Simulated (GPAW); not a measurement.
# Cu K ELNES/XANES of Cu2S (C2/c) from DFT

How do site, polarisation and core hole shape the Cu K edge of Cu2S (C2/c)?

Main program and level: GPAW 26.7.0; X-ray absorption from dipole matrix elements to empty bands, plane-wave PAW LDA.

### Step 1. Starting point

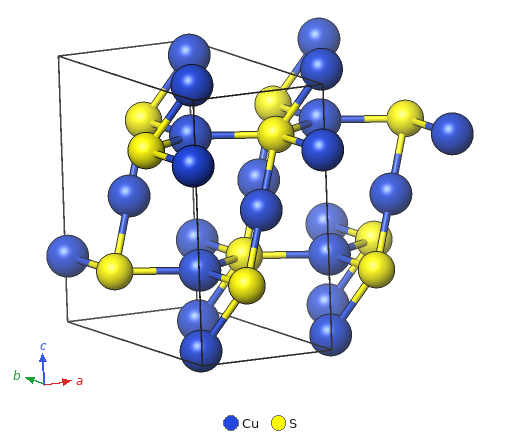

The cell as given, from a free direction (copper blue, sulfur yellow). 2×1×1 cells are drawn. This picture shows the conventional cell, with its axes. Some periodic images of atoms are drawn too.

As a file:

```xyz
6
Lattice="2.0008 -3.3863 0.0000 2.0008 3.3863 0.0000 -0.2822 0.0000 7.1682" Properties=species:S:1:pos:R:3 pbc="T T T"
Cu    1.9303    3.2665    1.7921
Cu    1.7892   -3.2665    5.3762
Cu    1.0004    1.6932    0.0000
Cu    0.8593   -1.6932    3.5841
S     1.9303    0.9028    1.7921
S     1.7892   -0.9028    5.3762
```

### Step 2. The field without a hole

A plain self-consistent run shows whether there is a gap, which decides the set-up of the core-hole run.

scf.py

```python
import numpy as np
from ase import Atoms
from ase.parallel import parprint, paropen
from gpaw import GPAW, PW, FermiDirac, Mixer, MixerDif, setup_paths
from gpaw.test import gen
setup_paths.insert(0, '.')
gen('Cu', name='nch1s', xcname='LDA', corehole=(1, 0, 0), write_xml=True)
from gpaw.mpi import world
world.barrier()

atoms = Atoms('Cu4S2',
    cell=[[2.00083669, -3.38631189, 0],
     [2.00083669, 3.38631189, 0],
     [-0.2822139, 0, 7.16821458]],
    scaled_positions=[[0.01769423, 0.98230577, 0.25],
     [0.98230577, 0.01769423, 0.75],
     [0, 0.5, 0],
     [0.5, 0, 0.5],
     [0.36670425, 0.63329575, 0.25],
     [0.63329575, 0.36670425, 0.75]],
    pbc=True)
atoms.calc = calc = GPAW(legacy_gpaw=True, mode=PW(430, force_complex_dtype=True), xc='LDA', setups={0: 'nch1s'},
    kpts={'size': (7, 7, 4), 'gamma': True}, occupations=FermiDirac(0.05),
    charge=0, mixer=Mixer(0.1, 5, 50), maxiter=150,
    convergence={'density': 0.0001, 'eigenstates': 1e-6}, txt='scf.txt')
energy = atoms.get_potential_energy() + calc.get_reference_energy()
ef = calc.get_fermi_level()
out = dict(energy=energy, fermi=ef, forces=atoms.get_forces().tolist())
parprint(f'all-electron energy {energy:.4f} eV, Fermi level {ef:.4f} eV')
ev = np.array([[calc.get_eigenvalues(k, s) for k in range(len(calc.get_ibz_k_points()))] for s in range(calc.get_number_of_spins())])
out['homo'], out['lumo'], out['counts'] = ev[ev < ef].max(), ev[ev > ef].min(), sorted(set((ev < ef).sum((0, 2)).tolist()))
out['filled'] = (ev[:, 0] < ef).sum(1).tolist()
import json
with paropen('out.json', 'w') as f:
    json.dump(out, f)
```

Started as:

```bash
OMP_NUM_THREADS=1 mpirun -n 4 gpaw python scf.py
```

Numbers of over 12 decimals in the logs are rounded to 6 here.

Log:

```text
Input parameters:
  convergence: {density: 0.0001,
                eigenstates: 1e-06}
  kpts: {gamma: True,
         size: (7, 7, 4)}
  maxiter: 150
  mixer: {backend: pulay,
          beta: 0.1,
          method: separate,
          nmaxold: 5,
          weight: 50}
  mode: {ecut: 430.0,
         force_complex_dtype: True,
         name: pw}
  occupations: {fixmagmom: False,
                name: fermi-dirac,
                width: 0.05}
  setups: {0: nch1s}

Initialize ...

[... PAW data sets ...]

Reference energy: -201453.556082  # eV

Spin-paired calculation

[... convergence settings ...]
Symmetries present (total): 1
  [... symmetry matrices ...]

196 k-points: 7 x 7 x 4 Monkhorst-Pack grid + [0.000000,0.000000,1/8]
99 k-points in the irreducible part of the Brillouin zone
       k-points in crystal coordinates                weights
   0:     0.00000000    0.00000000    0.00000000          1/196
   1:     0.00000000    0.00000000    0.25000000          2/196
   2:     0.00000000    0.00000000    0.50000000          1/196
   3:     0.00000000    0.14285714   -0.25000000          2/196
   4:     0.00000000    0.14285714    0.00000000          2/196
   5:     0.00000000    0.14285714    0.25000000          2/196
   6:     0.00000000    0.14285714    0.50000000          2/196
   7:     0.00000000    0.28571429   -0.25000000          2/196
   8:     0.00000000    0.28571429    0.00000000          2/196
   9:     0.00000000    0.28571429    0.25000000          2/196
          ...
  98:     0.42857143    0.42857143    0.50000000          2/196

Wave functions: Plane wave expansion
  Cutoff energy: 430.000 eV
  Number of coefficients (min, max): 1949, 1990
  Pulay-stress correction: 0.000000 eV/Ang^3 (de/decut=0.000000)
  Using FFTW library
  Wavefunction extrapolation:
    Improved wavefunction reuse through dual PAW basis

Occupation numbers: Fermi-Dirac:
  width: 0.0500  # eV

Eigensolver
   Davidson(niter=2)

Densities:
  Coarse grid: 20*20*35 grid
  Fine grid: 40*40*70 grid
  Total Charge: 0.000000

Density mixing:
  Method: separate
  Backend: pulay
  Linear mixing parameter: 0.1
  old densities: 5
  Width of damping distribution: 1.1
  Damping of long wavelength oscillations: 50

[... Hamiltonian set-up ...]
Number of atoms: 6
Number of atomic orbitals: 44
Number of bands in calculation: 38
Number of valence electrons: 56
Bands to converge: occupied

... initialized

Initializing position-dependent things.

Density initialized from atomic densities
Creating initial wave functions:
  38 bands from LCAO basis set

          S
         Cu
             Cu
        Cu
            S
          Cu

Atomic positions and initial magnetic moments

Positions:
   0 Cu     1.930283    3.266476    1.792054    ( 0.0000,  0.0000,  0.0000)
   1 Cu     1.789176   -3.266476    5.376161    ( 0.0000,  0.0000,  0.0000)
   2 Cu     1.000418    1.693156    0.000000    ( 0.0000,  0.0000,  0.0000)
   3 Cu     0.859311   -1.693156    3.584107    ( 0.0000,  0.0000,  0.0000)
   4 S      1.930283    0.902762    1.792054    ( 0.0000,  0.0000,  0.0000)
   5 S      1.789176   -0.902762    5.376161    ( 0.0000,  0.0000,  0.0000)

Unit cell:
           periodic     x           y           z      points  spacing
  1. axis:    yes    2.000837   -3.386312    0.000000    20     0.1722
  2. axis:    yes    2.000837    3.386312    0.000000    20     0.1722
  3. axis:    yes   -0.282214    0.000000    7.168215    35     0.2048

  Lengths:   3.933250   3.933250   7.173768
  Angles:   91.146681  91.146681 118.845705

Effective grid spacing dv^(1/3) = 0.1907

iter:   1   -31.221136
iter:   2   -29.207980   -0.99  -1.29
iter:   3   -28.294331   -0.91  -1.47
iter:   4   -28.259848   -2.34  -1.65
iter:   5   -28.180384   -2.55  -1.75
iter:   6   -29.104487   -0.95  -2.11
iter:   7   -28.204507   -1.50  -1.66
iter:   8   -28.145010   -1.85  -2.18
iter:   9   -28.144519   -3.18  -2.83
iter:  10   -28.142312c  -4.01  -2.91
iter:  11   -28.142291c  -4.16  -3.38
iter:  12   -28.142170c  -5.10  -3.49
iter:  13   -28.142174c  -5.90  -3.83
iter:  14   -28.142158c  -5.78  -4.14c
iter:  15   -28.142163c  -6.32c -4.21c

Converged after 15 iterations.

Dipole moment: (0.000000, 0.000000, -0.000000) |e|*Ang

Energy contributions relative to reference atoms: (reference = -201453.556082)

Kinetic:        -22.446482
Potential:      +14.406588
External:        +0.000000
XC:             -20.524879
Entropy (-ST):   -0.002008
Local:           +0.423613
SIC:             +0.000000
--------------------------
Free energy:    -28.143167
Extrapolated:   -28.142163

Showing only first 2 kpts
 Kpt  Band  Eigenvalues  Occupancy
  0    26      5.72179    1.93421
  0    27      5.77677    1.81464
  0    28      6.44888    0.00003
  0    29      6.74364    0.00000

  1    26      5.65248    1.98313
  1    27      5.83395    1.51452
  1    28      6.75858    0.00000
  1    29      6.99454    0.00000

Fermi level: 5.89083

Gap: 0.096 eV
Transition (v -> c):
  (s=0, k=1, n=27, [0.00, 0.00, 0.25]) -> (s=0, k=64, n=28, [0.29, 0.29, 0.00])
Direct/indirect transitions are different
Direct gap: 0.672 eV
Transition at: (s=0, k=0, n=27, [0.00, 0.00, 0.00])

Forces in eV/Ang:
  0 Cu   -0.00001    0.00453    0.00017
  1 Cu    0.00001   -0.00453   -0.00017
  2 Cu    0.00000    0.00000   -0.00000
  3 Cu   -0.00000    0.00000    0.00000
  4 S    -0.00001    0.06182    0.00003
  5 S     0.00001   -0.06182   -0.00003
Scalar-relativistic atomic LDA calculation for Cu (Copper, Z=29)
Core hole in 1s state (1s occupation: 2.0)
600 radial gridpoints.
|------------------------------------------------|
|------------------------------------------------|
[... the atom generator's iteration count ...]

Energy contributions:
-------------------------
Kinetic:    +1675.285700
XC:           -64.895881
Potential:  -3262.312180
-------------------------
Total:      -1651.922361

state      eigenvalue         ekin         rmax
-----------------------------------------------
1s^2.0 :  -324.467727   418.664247        0.034
2s^2.0 :   -38.956231    78.634526        0.197
2p^6.0 :   -33.679353    76.825479        0.158
3s^2.0 :    -4.193271    17.288793        0.614
3p^6.0 :    -2.647366    15.189343        0.619
3d^10.0:    -0.195673     9.285239        0.600
4s^1.0 :    -0.178486     1.169252        2.257
4p^0.0 :    -0.028757     0.396770        3.504
-----------------------------------------------
(units: Bohr and Hartree)

Generating PAW setup
Kinetic energy of the core from tauc = 1596.294566
Cutoffs:
rc(s)=2.200
rc(p)=2.200
rc(d)=2.000
rc(vbar)=1.800
rc(comp)=2.000
rc(nct)=2.200

Kinetic energy of the core states: 1581.264061
Charge: 0.0
Core electrons: 18.0
Valence electrons: 11.0
Pseudo-core charge: 0.387458
Shape function alpha=2.500
Pseudo-electron charge 4.216968
state    eigenvalue         norm
--------------------------------
4s(1) :    -0.178486     1.057125
*s    :     0.821514
4p(0) :    -0.028757     1.001617
*p    :     0.971243
3d(10):    -0.195673     0.277238
*d    :     0.804327
--------------------------------

Diagonalizing with gridspacing h=0.050

state   all-electron     PAW
-------------------------------
4s:      -0.178486    -0.178572
4p:      -0.028757    -0.028678
3d:      -0.195673    -0.196155
*f:                    0.071609
-------------------------------
all-electron energy -201481.6982 eV, Fermi level 5.8908 eV
```

The job ended after 23 s (4 MPI ranks of Intel Xeon 6975P-C (Granite Rapids), shared host; peak memory 0.24 GiB).

The mesh shows a gap of only 0.10 eV, so the system is treated as a metal and the core electron is put at the Fermi level (neutral cell).

### Step 3. Spectrum without a core hole, Cu atom 1

Without a hole the spectrum is the empty density of states of the right symmetry on the absorber, weighted by matrix elements. It needs only the small cell and serves as the baseline. The data set with a hole of occupation 0 only carries the core orbital.

The absorber has 2 S at 2.25 Å and 1 S at 2.36 Å (distorted trigonal planar, site symmetry 2).

xas.py

```python
import numpy as np
from ase import Atoms
from ase.parallel import parprint, paropen
from gpaw import GPAW, PW, FermiDirac, Mixer, MixerDif, setup_paths
from gpaw.test import gen
setup_paths.insert(0, '.')
gen('Cu', name='nch1s', xcname='LDA', corehole=(1, 0, 0), write_xml=True)
from gpaw.mpi import world
world.barrier()

atoms = Atoms('Cu4S2',
    cell=[[2.00083669, -3.38631189, 0],
     [2.00083669, 3.38631189, 0],
     [-0.2822139, 0, 7.16821458]],
    scaled_positions=[[0.01769423, 0.98230577, 0.25],
     [0.98230577, 0.01769423, 0.75],
     [0, 0.5, 0],
     [0.5, 0, 0.5],
     [0.36670425, 0.63329575, 0.25],
     [0.63329575, 0.36670425, 0.75]],
    pbc=True)
atoms.calc = calc = GPAW(legacy_gpaw=True, mode=PW(430, force_complex_dtype=True), xc='LDA', setups={0: 'nch1s'},
    kpts={'size': (10, 10, 5), 'gamma': True}, occupations=FermiDirac(0.1),
    charge=0, mixer=Mixer(0.1, 5, 50), maxiter=150,
    convergence={'density': 0.0001, 'eigenstates': 1e-6}, txt='scf.txt')
energy = atoms.get_potential_energy() + calc.get_reference_energy()
ef = calc.get_fermi_level()
out = dict(energy=energy, fermi=ef, forces=atoms.get_forces().tolist())
parprint(f'all-electron energy {energy:.4f} eV, Fermi level {ef:.4f} eV')
ev = np.array([[calc.get_eigenvalues(k, s) for k in range(len(calc.get_ibz_k_points()))] for s in range(calc.get_number_of_spins())])
out['homo'], out['lumo'], out['counts'] = ev[ev < ef].max(), ev[ev > ef].min(), sorted(set((ev < ef).sum((0, 2)).tolist()))
out['filled'] = (ev[:, 0] < ef).sum(1).tolist()

from ase.units import Ha
from gpaw.xas import dipole_matrix_elements
nb = int(calc.get_number_of_electrons() / 2) + 61
top, nb = nb, nb + 8 + nb // 12
nscf = calc.fixed_density(kpts={'size': (5, 5, 3), 'gamma': True}, nbands=nb,
    convergence={'bands': top, 'eigenstates': 5e-3}, maxiter=60, txt='nscf.txt')
cell = atoms.cell.array
ops = [cell.T @ U.T @ np.linalg.inv(cell.T) for U in nscf.wfs.kd.symmetry.op_scc]
E = np.arange(-25, 34, 0.1)
fwhm = np.interp(E, [4, 25], [1.55, 3.5])
Y, X, zero, highest = 0, 0, 1e9, 1e9
for spin in range(nscf.get_number_of_spins()):
    wfs = nscf.wfs
    mine = wfs.bd.get_slice()  # this rank's bands
    A = dipole_matrix_elements(wfs.setups[0])
    eps = np.zeros((wfs.kd.nibzkpts, nb))
    d = np.zeros((3, A.shape[1], wfs.kd.nibzkpts, nb), complex)
    for kpt in wfs.kpt_u:
        if kpt.s == spin and 0 in kpt.P_ani:
            eps[kpt.k, mine] = kpt.eps_n * Ha
            d[:, :, kpt.k, mine] = (kpt.weight * wfs.nspins / 2) ** 0.5 * np.inner(A, kpt.P_ani[0])
    world.sum(eps)
    world.sum(d)
    T = np.einsum('amkn,bmkn->abkn', d, d.conj()).real
    T = sum(np.einsum('ai,ijkn,bj->abkn', R, T, R) for R in ops) / len(ops)
    empty = eps > ef
    zero, highest = min(zero, eps[empty].min()), min(highest, eps[:, top - 1].min())
    lines = [(eps, T, empty)] if spin == 0 else lines + [(eps, T, empty)]
for eps, T, empty in lines:
    f = np.einsum('aakn->akn', T).reshape(3, -1)
    x = eps.ravel() - zero
    w = np.interp(x, E, fwhm) / 2.35482
    g = np.exp(-0.5 * ((E[:, None] - x) / w) ** 2) / (w * (2 * np.pi) ** 0.5)
    Y = Y + (f * empty.ravel()) @ g.T
    X = X + (f * ~empty.ravel()) @ g.T
out.update(E=E.round(2).tolist(), xas=Y.tolist(), xes=X.tolist(), zero=zero, valid=highest - zero, nk=len(eps), nb=nb)
for i in range(0, len(E), 10):
    parprint(f'{E[i]:7.2f}', *(f'{v:10.3e}' for v in Y[:, i]))
import json
with paropen('out.json', 'w') as f:
    json.dump(out, f)
```

Started as:

```bash
OMP_NUM_THREADS=1 mpirun -n 4 gpaw python xas.py
```

Log:

```text
Input parameters:
  convergence: {density: 0.0001,
                eigenstates: 1e-06}
  kpts: {gamma: True,
         size: (10, 10, 5)}
  maxiter: 150
  mixer: {backend: pulay,
          beta: 0.1,
          method: separate,
          nmaxold: 5,
          weight: 50}
  mode: {ecut: 430.0,
         force_complex_dtype: True,
         name: pw}
  occupations: {fixmagmom: False,
                name: fermi-dirac,
[...]
*d    :     0.804327
--------------------------------

Diagonalizing with gridspacing h=0.050

state   all-electron     PAW
-------------------------------
4s:      -0.178486    -0.178572
4p:      -0.028757    -0.028678
3d:      -0.195673    -0.196155
*f:                    0.071609
-------------------------------
all-electron energy -201481.6991 eV, Fermi level 5.9013 eV
[...]
32.00  2.152e-07  1.888e-07  1.627e-07
  33.00  2.247e-07  1.850e-07  1.604e-07
[key lines of the parts left out:]
Converged after 15 iterations.
Dipole moment: (0.000000, 0.000000, -0.000000) |e|*Ang
Free energy:    -28.148353
Fermi level: 5.90128
```

The job ended after 62 s (4 MPI ranks; peak memory 0.41 GiB; 4.1 min of CPU time).

The Cu K spectrum, Cu atom 1, no core hole (energy from the lowest empty level; intensity scaled to a mean of 1 over the first 20 eV; polarised curves are means over the symmetry-equivalent atoms):

```csv
E (eV),isotropic,ε ∥ x,ε ∥ y,ε ∥ z
-2.0,0.00,0.00,0.00,0.00
-0.5,0.08,0.01,0.01,0.22
1.0,0.38,0.11,0.16,0.85
2.5,0.46,0.32,0.36,0.70
4.0,0.64,0.51,0.68,0.74
5.5,0.72,0.69,0.73,0.73
7.0,1.09,0.95,0.92,1.40
8.5,1.27,1.32,1.41,1.09
10.0,1.22,1.31,1.35,1.00
11.5,1.16,1.27,1.15,1.07
13.0,1.30,1.43,1.44,1.04
14.5,1.17,1.05,1.18,1.28
16.0,1.21,0.94,1.06,1.64
17.5,1.20,1.04,1.12,1.45
19.0,1.24,1.17,1.25,1.29
20.5,1.30,1.32,1.38,1.19
22.0,1.24,1.28,1.33,1.13
23.5,1.13,1.12,1.18,1.08
25.0,1.13,1.23,1.17,0.98
26.5,1.29,1.52,1.35,1.00
28.0,1.37,1.59,1.44,1.09
29.5,1.22,1.34,1.25,1.08
31.0,1.13,1.24,1.13,1.03
```

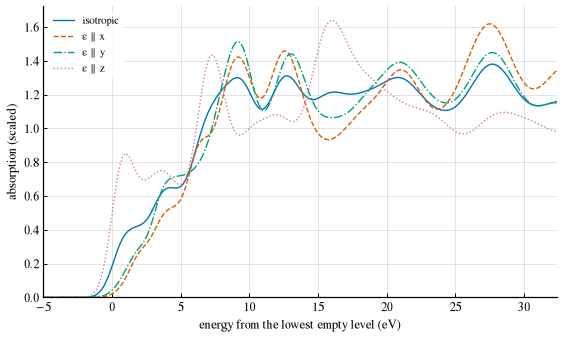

The Cu K edge, Cu atom 1, no core hole: main maxima at 12.8, 20.8 and 27.8 eV.

Main maxima below 30 eV (height): 9.2 eV (1.30), 12.8 eV (1.31), 20.8 eV (1.30) and 27.8 eV (1.38). A K edge sees empty p states on the absorber.

The same matrix elements for filled bands give the Cu K emission of Cu atom 1 (ground-state approximation; energy from the lowest empty level, largest value 1):

```csv
E (eV),emission
-24.0,0.00
-22.5,0.00
-21.0,0.00
-19.5,0.00
-18.0,0.00
-16.5,0.00
-15.0,0.16
-13.5,0.15
-12.0,0.00
-10.5,0.00
-9.0,0.01
-7.5,0.27
-6.0,0.89
-4.5,0.61
-3.0,0.74
-1.5,0.76
0.0,0.14
1.5,0.00
3.0,0.00
```

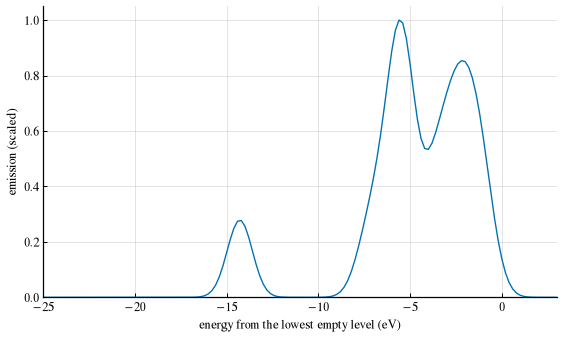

X-ray emission from the filled bands.

Emission maxima: -14.2 eV (0.28), -5.6 eV (1.00) and -2.2 eV (0.85).

### Step 4. Supercell without a hole, the energy reference

The photon energy needs a difference of total energies, so the cell and mesh of the coming hole run are first run without a hole.

Changes to scf.py since step 2:

```diff
@@ -10,15 +10,27 @@
 
-atoms = Atoms('Cu4S2',
-    cell=[[2.00083669, -3.38631189, 0],
-     [2.00083669, 3.38631189, 0],
-     [-0.2822139, 0, 7.16821458]],
-    scaled_positions=[[0.01769423, 0.98230577, 0.25],
-     [0.98230577, 0.01769423, 0.75],
-     [0, 0.5, 0],
-     [0.5, 0, 0.5],
-     [0.36670425, 0.63329575, 0.25],
-     [0.63329575, 0.36670425, 0.75]],
+atoms = Atoms('Cu12S6',
+    cell=[[0, 6.77262378, 0],
+     [-6.00251006, -3.38631189, 0],
+     [1.71862279, -3.38631189, 7.16821458]],
+    scaled_positions=[[0.48230577, 0.75, 0.25],
+     [0.14897244, 0.08333333, 0.25],
+     [0.8156391, 0.41666667, 0.25],
+     [0.85102756, 0.91666667, 0.75],
+     [0.51769423, 0.25, 0.75],
+     [0.1843609, 0.58333333, 0.75],
+     [0.16666667, 0.83333333, 0],
+     [0.83333333, 0.16666667, 0],
+     [0.5, 0.5, 0],
+     [0, 0, 0.5],
+     [0.66666667, 0.33333333, 0.5],
+     [0.33333333, 0.66666667, 0.5],
+     [0.13329575, 0.75, 0.25],
+     [0.79996242, 0.08333333, 0.25],
+     [0.46662908, 0.41666667, 0.25],
+     [0.20003758, 0.91666667, 0.75],
+     [0.86670425, 0.25, 0.75],
+     [0.53337092, 0.58333333, 0.75]],
     pbc=True)
 atoms.calc = calc = GPAW(legacy_gpaw=True, mode=PW(430, force_complex_dtype=True), xc='LDA', setups={0: 'nch1s'},
-    kpts={'size': (7, 7, 4), 'gamma': True}, occupations=FermiDirac(0.05),
+    kpts={'size': (3, 3, 3), 'gamma': True}, occupations=FermiDirac(0.1),
     charge=0, mixer=Mixer(0.1, 5, 50), maxiter=150,
```

Started as:

```bash
OMP_NUM_THREADS=1 mpirun -n 4 gpaw python scf.py
```

Log:

```text
Input parameters:
  convergence: {density: 0.0001,
                eigenstates: 1e-06}
  kpts: {gamma: True,
         size: (3, 3, 3)}
  maxiter: 150
  mixer: {backend: pulay,
          beta: 0.1,
          method: separate,
          nmaxold: 5,
          weight: 50}
  mode: {ecut: 430.0,
         force_complex_dtype: True,
         name: pw}
  occupations: {fixmagmom: False,
                name: fermi-dirac,
[...]
*s    :     0.821514
4p(0) :    -0.028757     1.001617
*p    :     0.971243
3d(10):    -0.195673     0.277238
*d    :     0.804327
--------------------------------

Diagonalizing with gridspacing h=0.050

state   all-electron     PAW
-------------------------------
4s:      -0.178486    -0.178572
4p:      -0.028757    -0.028678
3d:      -0.195673    -0.196155
*f:                    0.071609
-------------------------------
all-electron energy -604445.0986 eV, Fermi level 5.8394 eV
[key lines of the parts left out:]
Converged after 15 iterations.
Dipole moment: (-0.000000, 0.000000, -0.000000) |e|*Ang
Free energy:    -84.449837
Fermi level: 5.83941
```

Run time: 52 s. Hardware: 4 MPI ranks; peak memory 0.39 GiB.

Reference energy: -604445.099 eV with the cores included.

(Continued in part 2 of 3.)

[Banner, clock and machine lines of the logs are left out without a mark of their own.]

[Logs are printed without paths, hosts, clocks, repeated set-up lines and the standing remarks that a program may print on its own settings, such as how far it seeks lower states.]

[Hosts, paths, dates, database ids (printed as entryN), source tags and the programs' standing remarks are cut or masked in the printed files.]

[Lists of maxima count a maximum above −3 eV only where it reaches 4 % of the highest in the window and stands out from its surroundings by 2 % of it (1.5 % where it reaches 55 %); shoulders and weaker maxima are passed over, and of the rest the first, up to two pre-edge ones and the few strongest are named.]
